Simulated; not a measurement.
# The crystal structure of TiSO₅

TiSO₅ in the monoclinic space group C2/c, a = 5.146 Å, b = 13.785 Å, c = 9.490 Å and β = 90.1°. This is the relaxed structure, by r²SCAN.

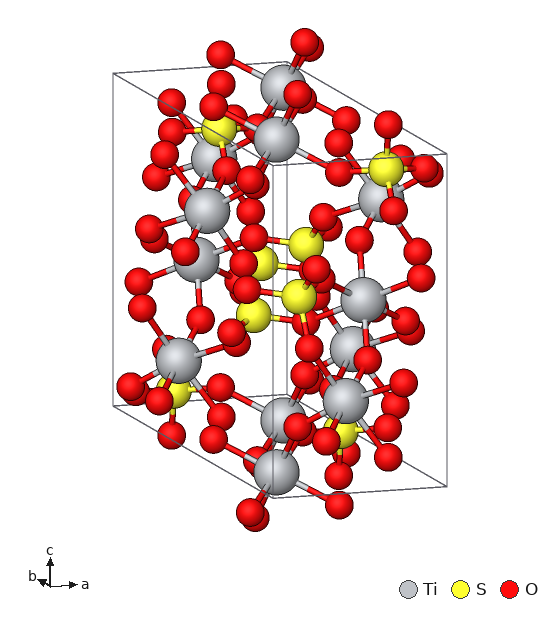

The frame is the conventional cell. Atoms beyond the cell are drawn where they complete the neighbours of those inside.

**By how many O atoms is Ti surrounded, and in which shape?** Six O, at the corners of a distorted octahedron, 1.77–2.15 Å away.

**By how many O atoms is S surrounded, and in which shape?** Four O, at the corners of a tetrahedron, 1.45–1.49 Å away.

Whether TiSO₅ takes this structure at room conditions isn't tested here.

Run time: 6.5 min on 4 threads of Arm Neoverse V2, shared host (cell relaxation, r2SCAN, TiSO5, 28 atoms, k-mesh 6×6×3, cutoff 500 eV).
